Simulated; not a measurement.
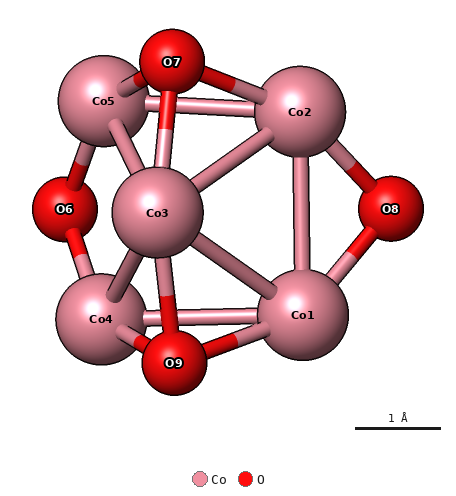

**Figure 1.** The structure (ball-and-stick view, seen at a tilt; atoms are numbered from 1 in the order of the input). Sticks mark near contacts. Bond lengths as drawn: Co–Co 2.41 to 2.50 Å and Co–O 1.72 to 1.86 Å.

## Single-point calculation, with input and output: Co$_{5}$O$_{4}$ (charge +1)

- system: Co$_{5}$O$_{4}$, charge +1, multiplicity 3
- method: UKS PBE-D4/def2-TZVP

The geometry comes from this level: PBE-D4/def2-SVP.

### The input
```yaml
crystal:
  periodic: [false, false, false]
  atoms:
    - {symbol: Co, position_ang: [1.600359, -0.630541, 0.367284]}
    - {symbol: Co, position_ang: [0.681570, 0.774941, -1.357042]}
    - {symbol: Co, position_ang: [-0.097135, 1.119612, 0.909189]}
    - {symbol: Co, position_ang: [-0.666998, -1.244287, 1.132536]}
    - {symbol: Co, position_ang: [-1.611222, 0.215618, -0.781691]}
    - {symbol: O, position_ang: [-1.785162, -1.401833, -0.177474]}
    - {symbol: O, position_ang: [-0.702536, 1.802865, -0.682475]}
    - {symbol: O, position_ang: [1.925924, -0.408731, -1.330619]}
    - {symbol: O, position_ang: [0.655202, -0.227633, 1.920293]}
basis:
  gaussian: {orbitals: def2-TZVP, initial_orbitals: start.molden}
total_charge: 1
magnetization: {spin_polarized: true, initial_magnetization: 2}
hamiltonian: {xc: pbe, dispersion: d4}
scf: {omitted_lower_state_checks: [starts]}
output: {orbitals: {seedname: orbitals}}
```

Launched with:
```bash
dft run in.yaml --threads 4 --pin off --events-out ev --progress --plain --max-ram 6963MiB
```

### What the program printed
```
Functional definition: PBE
  name "PBE"
  cite "Perdew, Burke & Ernzerhof, Phys. Rev. Lett. 77, 3865 (1996) doi:10.1103/PhysRevLett.77.3865"
  parent pbe
  parameter kappa = 0.804
  parameter beta = 0.06672455060314922
  exchange = pbe_x(kappa = kappa, mu = beta*pi^2/3)
  correlation = pbe_c(beta = beta)
these checks for a lower state are left out or cut short: starts
2874 factors; their error is unknown
mean field evaluation 1: about -196286.6042 eV, gradient 1.5e1 eV
mean field evaluation 2: about -196288.4747 eV, gradient 3.4e0 eV
mean field evaluation 4: about -196289.0124 eV, gradient 1.1e0 eV
mean field evaluation 8: about -196289.1897 eV, gradient 2.3e0 eV
mean field evaluation 16: about -196289.2618 eV, gradient 1.3e-2 eV
mean field -196289.26181578 eV, -7213.4973220895 hartree, gradient 1.7e-6 eV, S^2 5.832704; 0 other end points of the search recorded, 0 dependent functions left out
reference -196289.26187561 eV, -7213.4973242883 hartree; 84, 82 occupied and 265, 267 virtual orbitals, 2874 factors
Total energy: -196289.71621630 eV, -7213.5140210006 hartree
Checks for a lower state left out: starts
```

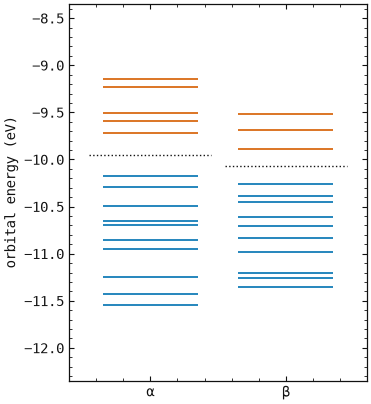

**Figure 2.** Orbital energies near the frontier for α and β spins; the dotted line parts filled from empty levels, and levels within 0.02 eV of each other stand side by side. α: highest filled −10.18 eV, lowest empty −9.72 eV, 0.46 eV apart; β: highest filled −10.26 eV, lowest empty −9.88 eV, 0.38 eV apart.

### Key numbers

| quantity | value |
| --- | --- |
| outcome | converged |
| total energy | −196289.7162 eV |
| mean-field energy | −196289.2619 eV |
| dispersion energy | −0.4543 eV |
| ⟨S²⟩ | 5.833 |
| SCF solution under orbital rotations | stable |
| HOMO (either spin) | −10.18 eV |
| LUMO (either spin) | −9.88 eV |
| hardware | 4 threads of Arm Neoverse V2, 23 GiB of memory available, shared host |
| wall time | 86 s (CPU time 5.5 min) |
| peak memory | 2.5 GiB |

### Remarks

⟨S²⟩ is 5.83 against 2.00 for a pure state: the solution is spin-contaminated.
